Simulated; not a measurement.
Single-point calculation, with input and output: LiC12

System: LiC12 (P6/mmm, 13 atoms in the cell).
Method: DFT PBE, scalar-relativistic, plane waves, PAW, no spin polarisation.

The structure derives from a Materials Project entry. Figures and captions count atoms from 1; the log counts them from 0 in places.

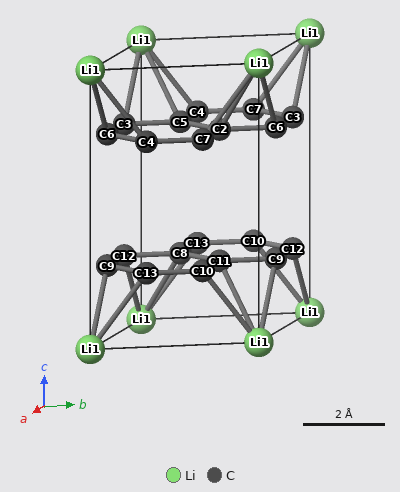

Figure 1. The structure (ball-and-stick view of the cell of the calculation, seen slightly off an axis; atoms are numbered from 1 in the order of the input).

The input:
```yaml
crystal:
  lattice:
    - [4.2791361103, 0.0, 0.0]
    - [-2.1395680551, 3.7058405778, 0.0]
    - [0.0, 0.0, 7.02696526]
  atoms:
    - { symbol: Li, position: [0.0, 0.0, 0.0] }
    - { symbol: C, position: [0.66681947, 0.66681947, 0.73552969] }
    - { symbol: C, position: [0.33318053, 0.0, 0.73552969] }
    - { symbol: C, position: [0.0, 0.33318053, 0.73552969] }
    - { symbol: C, position: [0.33318053, 0.33318053, 0.73552969] }
    - { symbol: C, position: [0.66681947, 0.0, 0.73552969] }
    - { symbol: C, position: [0.0, 0.66681947, 0.73552969] }
    - { symbol: C, position: [0.33318053, 0.33318053, 0.26447031] }
    - { symbol: C, position: [0.66681947, 0.0, 0.26447031] }
    - { symbol: C, position: [0.0, 0.66681947, 0.26447031] }
    - { symbol: C, position: [0.66681947, 0.66681947, 0.26447031] }
    - { symbol: C, position: [0.33318053, 0.0, 0.26447031] }
    - { symbol: C, position: [0.0, 0.33318053, 0.26447031] }
basis:
  ecutwfc: 420
kpoints:
  mp_grid: { grid: [6, 6, 4] }
hamiltonian:
  xc: pbe
scf:
  occupations: { method: gaussian, width: 0.1 }
output:
  forces: true
  stress: true
  eigenvalues: true
```

Run as:
```bash
dft run input.yaml --threads 2 --pin off --max-ram 5120MiB --backend cpu --events-out ev --progress --plain --runs-dir out
```

The program's output:
```
Engine: dft, aarch64-unknown-linux-gnu
Pseudopotentials: kind: paw
Pseudopotential: Li, paw, valence charge 3, recommended cutoff 420 eV (normal), Li.paw
Pseudopotential: C, paw, valence charge 4, recommended cutoff 420 eV (normal), C.paw
Functional definition: PBE
  parameter kappa = 0.804
  parameter beta = 0.06672455060314922
  exchange = pbe_x(kappa = kappa, mu = beta*pi^2/3)
  correlation = pbe_c(beta = beta)
Crystal: 13 atoms, lattice volume = 111.432 Å³
Basis set: ecut = 420 eV, 2177 PW (Γ), exchange–correlation on 60×60×96 points (8 copies of the dense FFT grid, shifted against one another)
Bands: 39, of which v1, the nominal top of the filled ones, is band 26 counted from 1 (25 counted from 0)
Symmetry: 24 space group operations
Space group: P6/mmm (ITA 191), of the structure as read, at distance tolerance 4.8e-5 Å
k-points: 21 of 144
Non-local potential: Li, projectors of the file, l = 0: 3, l = 1: 2, l = 2: 1
Non-local potential: C, projectors of the file, l = 0: 2, l = 1: 2, l = 2: 1
PAW form: soft (Blöchl's): semilocal exchange-correlation on the pseudo side does not see the compensation charge
PAW one-centre angular grid: Li, 110 points (default); XC on 64 Gauss nodes
PAW one-centre angular grid: C, 110 points (default); XC on 64 Gauss nodes
Initial density: superposition of atomic densities (neutral atoms: chi_scale 0, normalization atom), corrected by the library's trained network
Initial wavefunctions: pseudopotential atomic-orbital guess
Functional: x = pbe(κ = 0.804, μ = 0.2195149727645171), c = pbe(β = 0.06672455060314922)
SCF iter   1: F=—  HF=-3216.067097 eV  |F-HF|=—  |Δ(HF+E_count)|=         —  Δρ=3.99e-3  dr2=5.08e-2  ethr=1.77e-3  ⟨swp⟩=8.1  Hψ=4218  notcnv=0  defer=31
preconditioner: auto → LDOS  [metal: Δε(μ)=0.132 eV  Ē_g=15.686 eV  σ=0.100 eV  W_gap=0.47  n_scr=22 (ndim 8)  ℏωp=24.6 eV  f_vac=0.022  D(μ)=1.73/eV (n_scr^D=2)  β→1.0]
SCF iter   2: F=—  HF=-3216.064001 eV  |F-HF|=—  |Δ(HF+E_count)|=   3.10e-3  Δρ=2.57e-3  dr2=1.49e-2  ethr=9.95e-5  ⟨swp⟩=2.0  Hψ=1454  notcnv=0  defer=138
SCF iter   3: F=—  HF=-3216.060364 eV  |F-HF|=—  |Δ(HF+E_count)|=   3.64e-3  Δρ=3.37e-4  dr2=3.50e-4  ethr=2.93e-5  ⟨swp⟩=2.0  Hψ=998  notcnv=0  defer=57
automatic band count: iteration 3 solves 35 bands in place of 39: the levels show a gap, and the empty bands left out lie too high to hold charge; the band table lists the bands solved (type scf.n_extra_bands for more)
SCF iter   4: F=—  HF=-3216.060425 eV  |F-HF|=—  |Δ(HF+E_count)|=   6.14e-5  Δρ=5.31e-5  dr2=5.02e-6  ethr=6.87e-7  ⟨swp⟩=2.0  Hψ=1088  notcnv=0  defer=57
SCF iter   5: F=—  HF=-3216.060358 eV  |F-HF|=—  |Δ(HF+E_count)|=   6.70e-5  Δρ=1.21e-5  dr2=1.93e-7  ethr=9.85e-9  ⟨swp⟩=2.0  Hψ=1204  notcnv=0  defer=56
SCF iter   6: F=-3216.060358 eV  HF=-3216.060358 eV  |F-HF|=9.48e-9  |Δ(HF+E_count)|=   2.94e-8  Δρ=3.38e-6  dr2=1.96e-8  ethr=1.96e-10  ⟨swp⟩=11.1  Hψ=3764  notcnv=0
SCF 1 converged in 6 iterations: F = -3216.060358 eV  dr2 = 1.96e-8
  greatest PAW one-centre occupation: 1.000 electrons in one spin orbital (limit 2), on the Li atom at site 0 (counted from 0), in its partial waves of l = 0
```

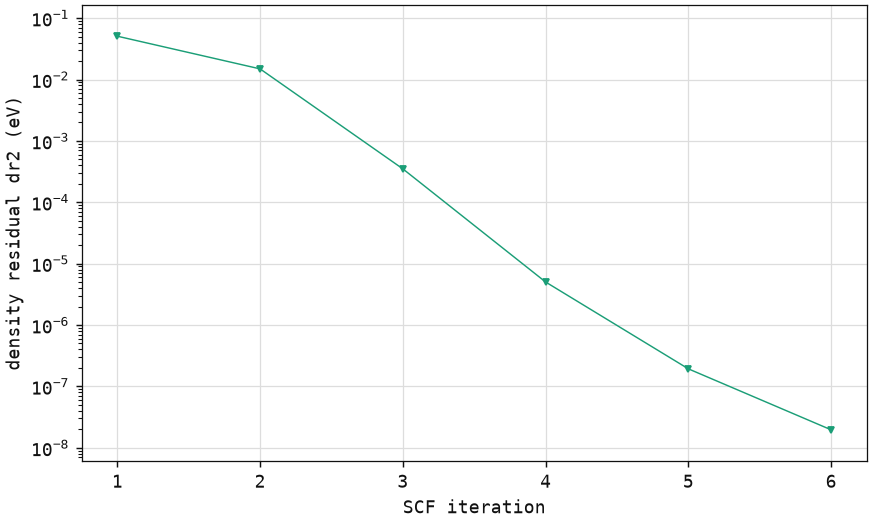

Figure 2. Convergence of the self-consistent field: density residual dr2 against the SCF iteration. The residual falls at every step.

```
SCF converged after 6 iterations
Free energy (F): -3216.060358 eV
Harris-Foulkes:  -3216.060358 eV  (|F-HF|=9.48e-9)
Internal energy: -3216.051638 eV  (E = F + TS)
E sigma→0 (E₀):  -3216.055998 eV
Entropy (-TS):   -0.008720 eV (-0.671 meV/atom)
Fermi energy:    8.234870 eV
--- Per-component energies (eV) ---
  E_band       = -164.775015
  E_kinetic    = 1121.177622
  E_local      = -1952.452616  (includes V_loc(G=0)·N_el)
  E_nonlocal   = 293.752822
  E_hartree    = 599.451946
  E_xc         = -589.860536
  E_vxc        = -731.305980  (∫ρ·V_xc dr)
  E_paw        = -1213.506607  (= ΣΔE_a)
  E_vpaw       = -94.850945  (= ΣTr[D̂ρ^β])
  E_aug_tail   = 0.000094  (compensation charges beyond the density's cutoff)
  E_ewald      = -1474.614363
  E_smearing   = -0.008720  (= −TS)
  E_closure    = 0.000000  (closes the sum)
  Σ components = -3216.060358   (vs F -3216.060358, Δ=0.00e0)
--- Forces (eV/Å), atoms counted from 1 ---
  atom   1  Li     0.00000000    -0.00000000     0.00000000
  atom   2  C     -0.00762299    -0.01320341     0.00400552
  atom   3  C      0.01524598    -0.00000000     0.00400552
  atom   4  C     -0.00762299     0.01320341     0.00400552
  atom   5  C      0.00762299     0.01320341     0.00400552
  atom   6  C     -0.01524598     0.00000000     0.00400552
  atom   7  C      0.00762299    -0.01320341     0.00400552
  atom   8  C      0.00762299     0.01320341    -0.00400552
  atom   9  C     -0.01524598     0.00000000    -0.00400552
  atom  10  C      0.00762299    -0.01320341    -0.00400552
  atom  11  C     -0.00762299    -0.01320341    -0.00400552
  atom  12  C      0.01524598    -0.00000000    -0.00400552
  atom  13  C     -0.00762299     0.01320341    -0.00400552
  max |Σ_I F_I| component: 2.43e-17 eV/Å
--- Stress (GPa, compression-positive) ---
        4.466549      -0.000000      -0.000000
        0.000000       4.466549      -0.000000
       -0.000000      -0.000000       2.618025
  P = ⅓ Tr σ = 3.8504 GPa (38.504 kbar)
--- Band table (eV; the first three rows and the last of 21) ---
  k-point 0: bands = ["-39.3919", "-12.3905", "-12.1849", "-5.5247", "-5.5247", "-5.3590", "-5.3590", "-5.3560", "-5.3560", "-5.2062", "-5.2062", "-3.4273", "-3.3846", "-3.2769", "-3.1712", "-1.3039", "0.2548", "4.2274", "4.2274", "4.2566", "4.2566", "6.1804", "6.1804", "6.5993", "6.5993", "7.5493", "7.5493", "7.7553", "7.7553", "10.5282", "15.4231", "15.4231", "15.5575", "15.5575", "16.0910"]
  k-point 1: bands = ["-39.3919", "-12.3699", "-12.2075", "-5.5020", "-5.5020", "-5.3831", "-5.3831", "-5.3379", "-5.3379", "-5.2254", "-5.2254", "-3.4458", "-3.3668", "-3.2641", "-3.1843", "-1.1248", "0.0080", "4.2302", "4.2302", "4.2526", "4.2526", "6.3542", "6.3542", "6.7430", "6.7430", "7.3156", "7.3156", "7.5734", "7.5734", "11.1048", "15.1699", "15.4474", "15.4474", "15.5377", "15.5377"]
  k-point 2: bands = ["-39.3919", "-12.3409", "-12.2384", "-5.4574", "-5.4574", "-5.4293", "-5.4293", "-5.3089", "-5.3089", "-5.2554", "-5.2554", "-3.4582", "-3.3551", "-3.2445", "-3.2043", "-0.7999", "-0.3816", "4.2354", "4.2354", "4.2473", "4.2473", "6.7817", "6.7817", "6.8293", "6.8293", "7.0228", "7.0228", "7.2552", "7.2552", "12.0860", "13.7757", "15.4910", "15.4910", "15.5000", "15.5000"]
  k-point 20: bands = ["-39.3917", "-9.8753", "-9.7585", "-9.6807", "-9.6807", "-9.6212", "-9.6212", "-2.4245", "-2.4245", "-2.3956", "-2.3956", "-2.3795", "-2.3157", "1.4614", "1.4614", "1.4709", "1.4709", "1.5014", "1.5197", "2.0441", "2.3187", "2.3187", "2.4800", "2.4800", "2.5569", "11.8024", "11.8342", "11.8342", "11.9105", "11.9105", "12.1774", "14.0086", "14.0086", "14.5780", "14.6691"]
```

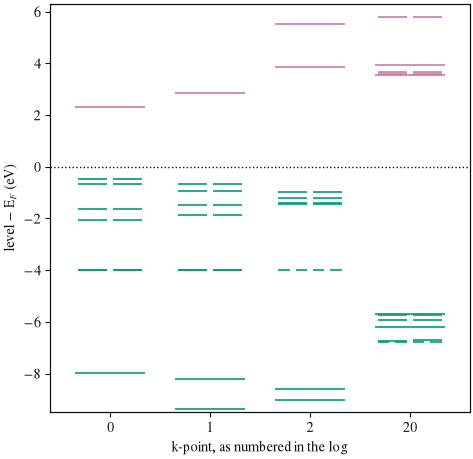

Figure 3. Kohn–Sham levels near the Fermi level (dotted) at the few k-points that the log prints; levels within 0.02 eV of each other stand side by side. The system is metallic on the full mesh.

Key numbers:

- outcome: converged
- space group (tolerance 0.01 Å): P6/mmm (191)
- electrons treated: 51
- free energy: −3216.0604 eV
- Fermi energy: 8.235 eV
- gap on the k-point mesh: none (metallic)
- pressure: 3.85 GPa
- largest force (length of the vector): 0.016 eV/Å
- hardware: 2 threads of Arm Neoverse V1, 24 GiB of memory available, shared host
- wall time: 2.7 s (CPU time 5.2 s)
- peak memory: 0.39 GiB
